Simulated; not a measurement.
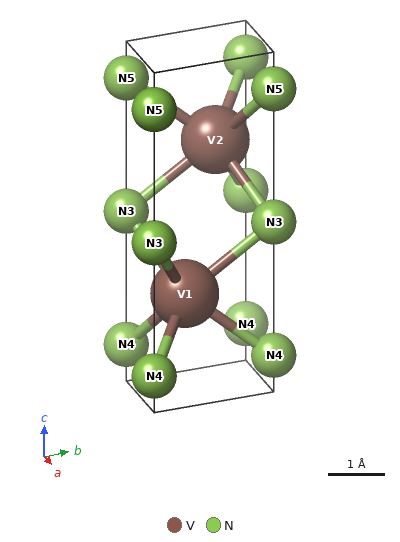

**Figure 1.** The structure as given in the input (ball-and-stick view of the cell of the calculation, seen slightly off an axis; atoms are numbered from 1 in the order of the input). An atom can appear more than once, as a periodic image.

Single-point calculation of V$_{2}$N$_{3}$

V$_{2}$N$_{3}$ (P-3m1, 5 atoms in the cell), computed with DFT r2SCAN, scalar-relativistic, plane waves, PAW, spin-polarised.

The structure derives from a Materials Project entry. Figures and captions count atoms from 1; the log counts them from 0 in places.

## What the program printed
```
Engine: dft, x86_64-unknown-linux-gnu
Pseudopotentials: kind: paw
Pseudopotential: V, paw, valence charge 13, recommended cutoff 500 eV (meta_gga), V.paw
Pseudopotential: N, paw, valence charge 5, recommended cutoff 500 eV (meta_gga), N.paw
Functional definition: r2SCAN
  parameter k0 = 0.174
  parameter k1 = 0.065
  parameter a1 = 4.9479
  exchange = r2scan_x(k0 = k0, k1 = k1, a1 = a1)
  correlation = r2scan_c
Crystal: 5 atoms, lattice volume = 42.403 Å³
Basis set: ecut = 500 eV, 1103 PW (Γ), exchange–correlation on 96×96×192 points (64 copies of the dense FFT grid, shifted against one another)
Bands: 26, of which v1, the nominal top of the filled ones, is band 21 counted from 1 (20 counted from 0)
Symmetry: 12 space group operations
Space group: P-3m1 (ITA 164), of the structure as read, at distance tolerance 3.5e-5 Å
Magnetic group: BNS 164.85 (UNI 1315), of the structure as read, at distance tolerance 3.5e-5 Å
k-points: 100 of 864
Non-local potential: V, projectors of the file, l = 0: 3, l = 1: 2, l = 2: 3, l = 3: 1
Non-local potential: N, projectors of the file, l = 0: 2, l = 1: 2, l = 2: 1
PAW form: soft (Blöchl's): semilocal exchange-correlation on the pseudo side does not see the compensation charge
PAW frozen core: V, regenerated for the run's functional (the file was generated under x = pbe(κ = 0.804, μ = 0.2195149727645171), c = pbe(β = 0.06672455060314922))
PAW frozen core: N, regenerated for the run's functional (the file was generated under x = pbe(κ = 0.804, μ = 0.2195149727645171), c = pbe(β = 0.06672455060314922))
PAW one-centre angular grid: V, 590 points (default); XC on 160 Gauss nodes
PAW one-centre angular grid: N, 302 points (default); XC on 160 Gauss nodes
Initial density: superposition of atomic densities (chi_scale 0.1, normalization cell, long waves kept (reshape's long-wave potential 0.46 eV rms))
Starting moments: Σ|m| = 0.84 μB on 2 of 5 sites
Initial wavefunctions: pseudopotential atomic-orbital guess
Functional: x = r2scan, c = r2scan; τ floored in thin density (d = 2e-4 eV/Å³)
SCF iter   1: F=—  HF=-6993.586175 eV  |F-HF|=—  |Δ(HF+E_count)|=         —  Δρ=5.87e-2 (↑5.87e-2 ↓5.85e-2)  dr2=1.63e1  dr2_τ=1.89e-1  dr2_m=1.56e-2  M=0.616 μB ∫|m|=0.714 μB  β_m=1.00  ethr=3.10e-3  ⟨swp⟩=5.4  Hψ=20461  notcnv=0
Mixer restart at iter 1: flushing history
preconditioner: auto → Kerker (q_TF=auto, 2.713 Å⁻¹)  [metal: Δε(μ)=0.015 eV  Ē_g=10.457 eV  σ=0.150 eV  W_gap=0.06  n_scr=10 (ndim 8)  ℏωp=28.5 eV  f_vac=0.000  D(μ)=2.44/eV (n_scr^D=24)]
spin=Collinear: Kerker preconditioning applied to the charge; magnetization (m = ρ↑ − ρ↓) channel mixes plain (no charge-response kernel on spin).
SCF iter   2: F=—  HF=-6993.468230 eV  |F-HF|=—  |Δ(HF+E_count)|=   1.18e-1  Δρ=3.87e-2 (↑3.87e-2 ↓3.80e-2)  dr2=8.57e0  dr2_τ=1.33e-2  dr2_m=3.26e-3  M=0.697 μB ∫|m|=0.789 μB  β_m=0.30  ethr=3.10e-3  ⟨swp⟩=2.0  Hψ=10032  notcnv=0  defer=165  κ⁻¹=1.0e0(r=1)
SCF iter   3: F=—  HF=-6993.309501 eV  |F-HF|=—  |Δ(HF+E_count)|=   1.59e-1  Δρ=2.59e-2 (↑2.59e-2 ↓2.26e-2)  dr2=1.66e0  dr2_τ=5.50e-3  dr2_m=3.20e-2  M=0.802 μB ∫|m|=0.906 μB  β_m=0.30  ethr=3.10e-3  ⟨swp⟩=2.4  Hψ=9567  notcnv=0  defer=167  κ⁻¹=3.6e-2(r=2)
SCF iter   4: F=—  HF=-6993.242331 eV  |F-HF|=—  |Δ(HF+E_count)|=   6.72e-2  Δρ=1.84e-2 (↑1.84e-2 ↓1.71e-2)  dr2=7.86e-1  dr2_τ=4.18e-3  dr2_m=2.05e-2  M=0.835 μB ∫|m|=0.945 μB  β_m=1.00  ethr=3.10e-3  ⟨swp⟩=2.0  Hψ=7424  notcnv=0  defer=160  κ⁻¹=2.1e-2(r=3)
SCF iter   5: F=—  HF=-6992.974201 eV  |F-HF|=—  |Δ(HF+E_count)|=   2.68e-1  Δρ=9.23e-3 (↑8.93e-3 ↓9.23e-3)  dr2=1.22e-1  dr2_τ=1.28e-3  dr2_m=2.02e-4  M=0.894 μB ∫|m|=1.014 μB  β_m=1.00  ethr=1.92e-3  ⟨swp⟩=2.0  Hψ=8332  notcnv=0  defer=160  κ⁻¹=6.6e-4(r=4)
SCF iter   6: F=—  HF=-6993.091956 eV  |F-HF|=—  |Δ(HF+E_count)|=         —  Δρ=5.54e-3 (↑5.21e-3 ↓5.54e-3)  dr2=2.97e-2  dr2_τ=4.05e-4  dr2_m=1.38e-4  M=0.918 μB ∫|m|=1.056 μB  β_m=1.00  ethr=2.98e-4  ⟨swp⟩=2.4  Hψ=9538  notcnv=0  defer=155
Mixer restart at iter 6: flushing history
SCF iter   7: F=—  HF=-6993.116461 eV  |F-HF|=—  |Δ(HF+E_count)|=   2.45e-2  Δρ=4.17e-3 (↑4.00e-3 ↓4.17e-3)  dr2=1.86e-2  dr2_τ=2.14e-4  dr2_m=3.44e-5  M=0.925 μB ∫|m|=1.067 μB  β_m=1.00  ethr=7.24e-5  ⟨swp⟩=1.0  Hψ=5296  notcnv=0  defer=155  κ⁻¹=1.0e0(r=1)
SCF iter   8: F=—  HF=-6993.142199 eV  |F-HF|=—  |Δ(HF+E_count)|=   2.57e-2  Δρ=1.08e-3 (↑1.08e-3 ↓9.53e-4)  dr2=3.17e-3  dr2_τ=2.06e-5  dr2_m=3.53e-5  M=0.935 μB ∫|m|=1.087 μB  β_m=1.00  ethr=4.54e-5  ⟨swp⟩=2.0  Hψ=7704  notcnv=0  defer=155  κ⁻¹=5.2e-3(r=2)
SCF iter   9: F=—  HF=-6993.142627 eV  |F-HF|=—  |Δ(HF+E_count)|=   4.28e-4  Δρ=6.91e-4 (↑6.82e-4 ↓6.91e-4)  dr2=1.73e-3  dr2_τ=1.02e-5  dr2_m=5.22e-7  M=0.929 μB ∫|m|=1.080 μB  β_m=1.00  ethr=7.74e-6  ⟨swp⟩=1.3  Hψ=5268  notcnv=0  defer=155  κ⁻¹=3.7e-3(r=3)
SCF iter  10: F=—  HF=-6993.142844 eV  |F-HF|=—  |Δ(HF+E_count)|=   2.17e-4  Δρ=3.99e-4 (↑3.99e-4 ↓3.78e-4)  dr2=7.37e-4  dr2_τ=3.15e-6  dr2_m=1.06e-6  M=0.927 μB ∫|m|=1.078 μB  β_m=1.00  ethr=4.21e-6  ⟨swp⟩=1.1  Hψ=5217  notcnv=0  defer=155  κ⁻¹=2.8e-3(r=4)
SCF iter  11: F=—  HF=-6993.142754 eV  |F-HF|=—  |Δ(HF+E_count)|=   9.09e-5  Δρ=2.85e-4 (↑2.76e-4 ↓2.85e-4)  dr2=9.20e-5  dr2_τ=1.48e-6  dr2_m=8.00e-7  M=0.928 μB ∫|m|=1.079 μB  β_m=1.00  ethr=1.80e-6  ⟨swp⟩=2.0  Hψ=7423  notcnv=0  defer=155  κ⁻¹=7.3e-4(r=5)
SCF iter  12: F=—  HF=-6993.142758 eV  |F-HF|=—  |Δ(HF+E_count)|=   4.34e-6  Δρ=2.07e-4 (↑2.07e-4 ↓2.07e-4)  dr2=3.54e-5  dr2_τ=8.14e-7  dr2_m=2.07e-8  M=0.929 μB ∫|m|=1.080 μB  β_m=1.00  ethr=2.24e-7  ⟨swp⟩=2.3  Hψ=6917  notcnv=0  defer=155  κ⁻¹=3.1e-4(r=6)
SCF iter  13: F=—  HF=-6993.142811 eV  |F-HF|=—  |Δ(HF+E_count)|=   5.27e-5  Δρ=7.62e-5 (↑7.62e-5 ↓7.23e-5)  dr2=4.36e-6  dr2_τ=1.06e-7  dr2_m=6.08e-8  M=0.928 μB ∫|m|=1.080 μB  β_m=1.00  ethr=8.63e-8  ⟨swp⟩=2.0  Hψ=8316  notcnv=0  defer=155  κ⁻¹=4.5e-5(r=7)
SCF iter  14: F=—  HF=-6993.142819 eV  |F-HF|=—  |Δ(HF+E_count)|=   8.55e-6  Δρ=2.66e-5 (↑2.66e-5 ↓2.57e-5)  dr2=4.56e-7  dr2_τ=1.74e-8  dr2_m=7.27e-9  M=0.928 μB ∫|m|=1.079 μB  β_m=1.00  ethr=1.06e-8  ⟨swp⟩=2.0  Hψ=7502  notcnv=0  defer=155  κ⁻¹=6.0e-6(r=8)
SCF iter  15: F=—  HF=-6993.142819 eV  |F-HF|=—  |Δ(HF+E_count)|=   1.93e-7  Δρ=1.65e-5 (↑1.64e-5 ↓1.65e-5)  dr2=1.85e-7  dr2_τ=5.79e-9  dr2_m=1.04e-9  M=0.928 μB ∫|m|=1.079 μB  β_m=1.00  ethr=1.11e-9  ⟨swp⟩=2.2  Hψ=7985  notcnv=0  defer=155  κ⁻¹=1.7e-6(r=8)
SCF iter  16: F=—  HF=-6993.142819 eV  |F-HF|=—  |Δ(HF+E_count)|=   1.82e-7  Δρ=4.61e-6 (↑4.61e-6 ↓4.46e-6)  dr2=2.39e-8  dr2_τ=4.58e-10  dr2_m=3.46e-10  M=0.928 μB ∫|m|=1.079 μB  β_m=1.00  ethr=4.51e-10  ⟨swp⟩=2.0  Hψ=9318  notcnv=0  defer=155  κ⁻¹=4.3e-6(r=8)
SCF iter  17: F=-6993.142819 eV  HF=-6993.142819 eV  |F-HF|=2.76e-10  |Δ(HF+E_count)|=   1.32e-8  Δρ=3.86e-6 (↑3.26e-6 ↓3.86e-6)  dr2=1.73e-8  dr2_τ=2.18e-10  dr2_m=2.58e-10  M=0.928 μB ∫|m|=1.079 μB  ethr=5.83e-11  ⟨swp⟩=10.0  Hψ=32308  notcnv=0
SCF 1 converged in 17 iterations: F = -6993.142819 eV  dr2 = 1.73e-8
  greatest PAW one-centre occupation: 1.001 electrons in one spin orbital (limit 2), on the V atom at site 1 (counted from 0), in its partial waves of l = 1
```

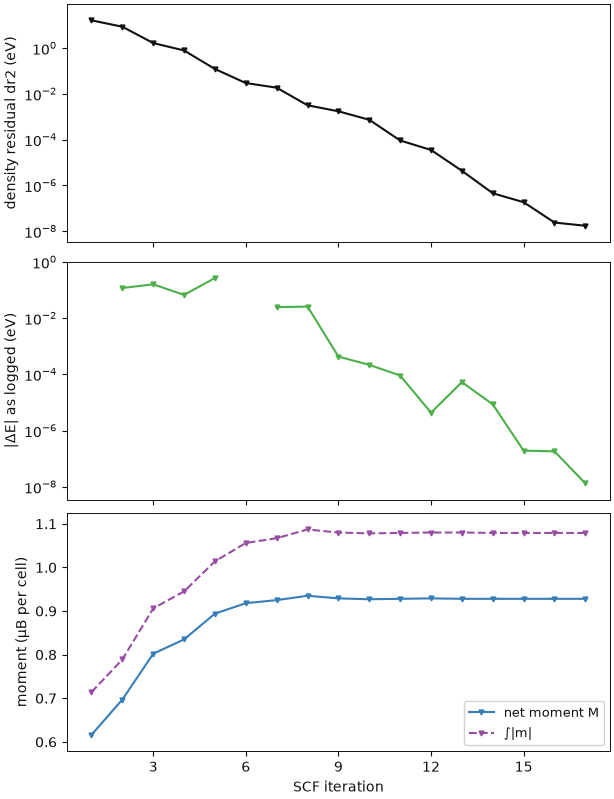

**Figure 2.** Convergence of the self-consistent field: density residual dr2, size of the energy change and magnetic moment against the SCF iteration. The residual falls at every step. The net moment goes from 0.6 to 0.9 μB per cell.

```
this state was not tested for a lower state beside it, because the mixer in use, unlike msr1, does not test its closes by its own steps (another_mixer; see scf.mixing.algorithm and scf.lower_state_search)
SCF converged after 17 iterations
Magnetization: 0.9280 μB (20.9640 up, 20.0360 down)
Absolute magnetization: 1.0796 μB (∫|ρ↑−ρ↓|, with the PAW one-centre terms)
Spin contamination: 0.0167 ħ² per cell (⟨S²⟩ above its minimum at these occupations)
Per-site moments (μB) at R_I (Å): [(0.3688613398037151, 0.8289590699072279), (0.3688613398037152, 0.828959069907228), (0.0009019597155843626, 0.8438917052839606), (-0.020686659324566786, 0.5534167077327106), (-0.020686659324566776, 0.5534167077327106)]
Free energy (F): -6993.142819 eV
Harris-Foulkes:  -6993.142819 eV  (|F-HF|=2.76e-10)
Internal energy: -6993.126377 eV  (E = F + TS)
E sigma→0 (E₀):  -6993.134598 eV
Entropy (-TS):   -0.016442 eV (-3.288 meV/atom)
Fermi energy:    15.983150 eV
--- Per-component energies (eV) ---
  E_band       = -280.055695
  E_kinetic    = 1073.861321
  E_local      = -2356.190728  (includes V_loc(G=0)·N_el)
  E_nonlocal   = 40.133415
  E_hartree    = 1006.928560
  E_xc         = -434.636869
  E_vxc        = -625.532134  (∫ρ·V_xc dr)
  E_paw        = -2627.519743  (= ΣΔE_a)
  E_vpaw       = -465.329023  (= ΣTr[D̂ρ^β])
  E_aug_tail   = 0.000429  (compensation charges beyond the density's cutoff)
  E_vtau       = 39.146898  (kinetic-family band-sum trace: ∫τ·v_τ [+ j·A + Jᵃ·Aᵃ] dr)
  E_ewald      = -3695.082505
  E_core_change = -0.620256  (= ΣΔE_core)
  E_smearing   = -0.016442  (= −TS)
  E_closure    = 0.000000  (closes the sum)
  Σ components = -6993.142819   (vs F -6993.142819, Δ=0.00e0)
--- Forces (eV/Å), atoms counted from 1 ---
  atom   1  V      0.00000000    -0.00000000     0.02200752
  atom   2  V     -0.00000000     0.00000000    -0.02200752
  atom   3  N      0.00000000     0.00000000     0.00000000
  atom   4  N     -0.00000000    -0.00000000    -0.02354292
  atom   5  N     -0.00000000     0.00000000     0.02354292
  max |Σ_I F_I| component: 7.40e-17 eV/Å
--- Stress (GPa, compression-positive) ---
       -0.113645       0.000000      -0.000000
        0.000000      -0.113645       0.000000
       -0.000000       0.000000       0.028367
  P = ⅓ Tr σ = -0.0663 GPa (-0.663 kbar)
--- Band table (eV; the first three rows and the last of 200) ---
  k-point 0 ↑: bands = ["-51.6755", "-51.6461", "-24.5303", "-24.2854", "-24.1530", "-24.1530", "-24.1400", "-24.1400", "-5.5661", "-1.5147", "2.0819", "8.2319", "10.1687", "11.0307", "11.0307", "12.2443", "12.2443", "13.6349", "13.6349", "15.0201", "16.3827", "16.3827", "16.5549", "18.0127", "18.0127", "19.6163"]
  k-point 1 ↑: bands = ["-51.6754", "-51.6462", "-24.5271", "-24.2887", "-24.1530", "-24.1530", "-24.1400", "-24.1400", "-5.5470", "-1.6198", "2.3125", "7.5953", "10.8418", "11.0677", "11.0677", "12.0844", "12.0844", "13.8578", "13.8578", "14.8598", "16.3497", "16.3497", "16.5554", "17.8331", "17.8331", "19.5968"]
  k-point 2 ↑: bands = ["-51.6752", "-51.6464", "-24.5204", "-24.2957", "-24.1531", "-24.1531", "-24.1399", "-24.1399", "-5.5074", "-1.8121", "2.8196", "6.6589", "11.1697", "11.1697", "11.8004", "11.8004", "11.9026", "14.2842", "14.2842", "14.4195", "16.2288", "16.2288", "16.5574", "17.5249", "17.5249", "19.5586"]
  k-point 99 ↓: bands = ["-51.0024", "-51.0024", "-24.0586", "-23.9837", "-23.9575", "-23.9575", "-23.5855", "-23.5855", "-4.3592", "-0.1591", "3.5341", "7.8191", "8.3395", "8.3395", "9.9405", "9.9405", "11.4320", "13.6039", "13.6039", "16.2718", "16.2718", "18.0427", "18.0427", "18.2490", "19.3459", "19.8688"]
--- Löwdin populations: 5 sites ---
  site symbol       q [e]    m [muB]
     0      V     12.0767     0.5063
     1      V     12.0767     0.5063
     2      N      5.8212    -0.0038
     3      N      5.4092    -0.0436
     4      N      5.4092    -0.0436
  spilling = 0.005049 (of n_electrons = 41.000000)
```

## File populations.tsv
```
# site	symbol	l	j	q_up	q_dn
# orbitals = lowdin
# n_electrons = 41.000000
# spilling = 0.005049
0	V	0_3S	-	0.990616	0.990648
0	V	0_4S	-	0.203421	0.197242
0	V	1_3P	-	2.993185	2.992934
0	V	2_3D	-	2.104265	1.604399
1	V	0_3S	-	0.990616	0.990648
1	V	0_4S	-	0.203421	0.197242
1	V	1_3P	-	2.993185	2.992934
1	V	2_3D	-	2.104265	1.604399
2	N	0_2S	-	0.783974	0.784708
2	N	1_2P	-	2.124760	2.127806
3	N	0_2S	-	0.724646	0.727747
3	N	1_2P	-	1.958127	1.998653
4	N	0_2S	-	0.724646	0.727747
4	N	1_2P	-	1.958127	1.998653
```

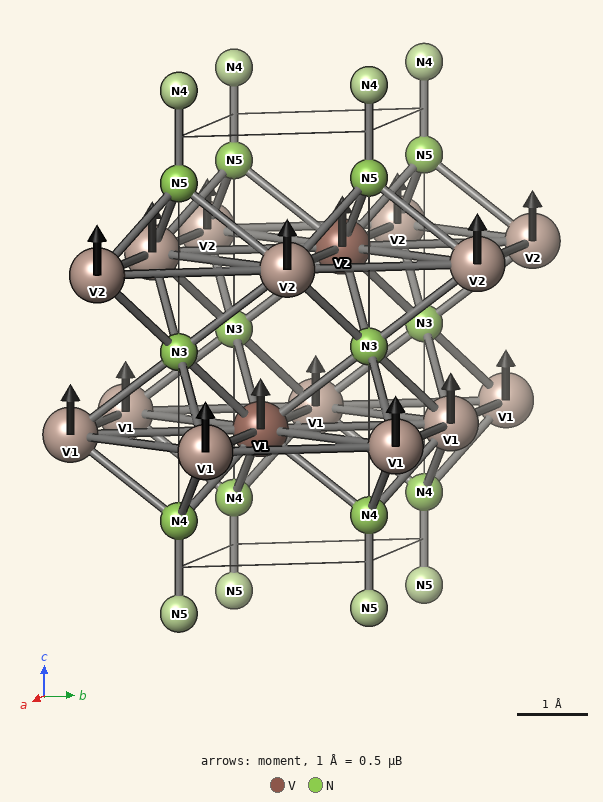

**Figure 3.** Magnetic moments of the sites as black arrows (ball-and-stick view of the cell of the calculation, seen slightly off an axis; neighbours outside the cell are drawn fainter; atoms are numbered from 1 in the order of the input); small moments hardly show. The run is collinear, so the axis drawn is arbitrary. Site moments: V1, V2 (0.37 μB). They are counted near the atoms and needn't add up to the moment of the cell.

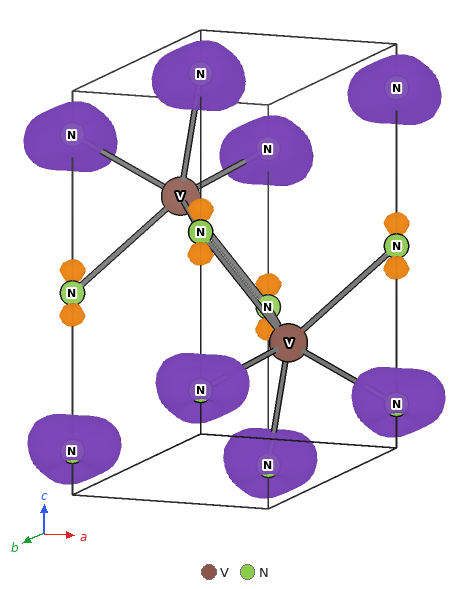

**Figure 4.** Isosurfaces of the magnetisation density (up minus down) at +0.015 (orange) and −0.015 e/Å³ (purple), seen at an oblique angle. Sticks mark near contacts. The outline is the cell set on symmetry axes. The cell of the calculation (5 atoms) carries 0.9 μB net. In a PAW calculation such maps are meaningful between the atoms, not at the nuclei.

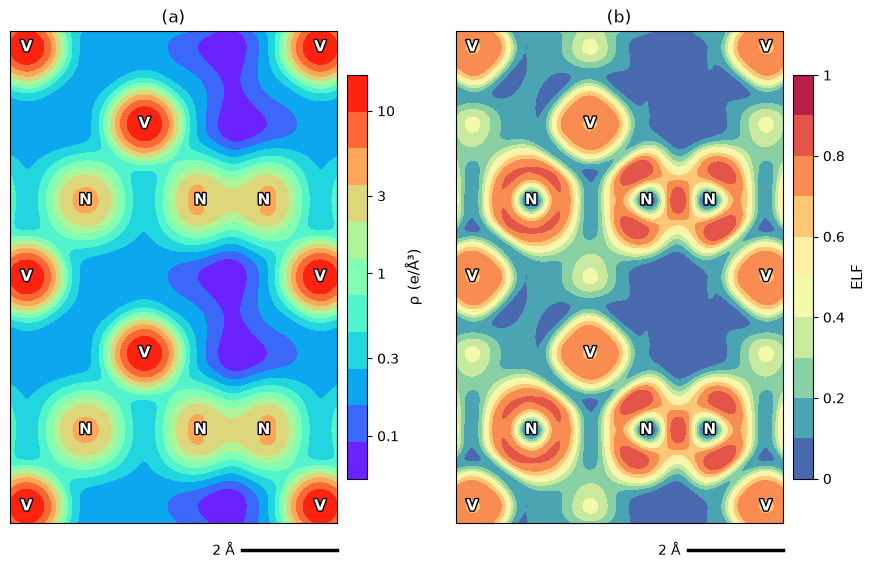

**Figure 5.** (a) valence electron density; (b) ELF on the (110) plane of the conventional cell. Atoms in the plane: V and N. N–N (1.34 Å): the density is about 2.5 e/Å³ at the midpoint; the ELF peaks at about 0.85 between the atoms (a shared electron pair). V–N (2.01 Å): ρ at the midpoint is about 0.7 e/Å³; the ELF is about 0.30 at the midpoint (no shared pair; the contact is polar). Away from the nuclei the density in this plane falls to 0.05 e/Å³ at its lowest. The strong features right at V lie inside the PAW spheres (semicore, d or f shells) and say nothing about bonding.

The run was set up as follows.

## Input file
```yaml
crystal:
  lattice:
    - [2.8061402294, 0.0, 0.0]
    - [-1.4030701147, 2.4301887253, 0.0]
    - [0.0, 0.0, 6.2179630932]
  atoms:
    - { symbol: V, position: [0.6666666667, 0.3333333333, 0.2990993902], spin: 0.42 }
    - { symbol: V, position: [0.3333333333, 0.6666666667, 0.7009006098], spin: 0.42 }
    - { symbol: "N", position: [0.0, 0.0, 0.5] }
    - { symbol: "N", position: [0.0, 0.0, 0.1078822953] }
    - { symbol: "N", position: [0.0, 0.0, 0.8921177047] }
basis:
  ecutwfc: 500
kpoints:
  mp_grid: { grid: [12, 12, 6] }
hamiltonian:
  xc: r2scan
scf:
  occupations: { method: gaussian, width: 0.15 }
output:
  forces: true
  stress: true
  eigenvalues: true
  populations: true
  write_density: true
  write_potential: true
  elf: true
  volumetric_format: npy
magnetization:
  spin_polarized: true
```

Run as:
```bash
dft run input.yaml --threads 2 --pin off --max-ram 5120MiB --backend cpu --events-out ev --progress --plain --runs-dir out
```

## Key numbers

| quantity | value |
| --- | --- |
| outcome | converged |
| space group (tolerance 0.01 Å) | P-3m1 (164) |
| electrons treated | 41 |
| free energy | −6993.1428 eV |
| Fermi energy | 15.983 eV |
| gap on the k-point mesh | none (metallic) |
| net moment of the cell | 0.93 μB |
| integrated absolute moment | 1.08 μB |
| pressure | −0.07 GPa |
| largest force (length of the vector) | 0.024 eV/Å |
| hardware | 2 threads of Oxide Virtual Turin-like (Zen 5), 32 GiB of memory available, shared host |
| wall time | 26 s (CPU time 48 s) |
| peak memory | 0.66 GiB |

## Notes

The electronic state found may not be the lowest one. Warnings of the run: the state was not tested for a lower one.
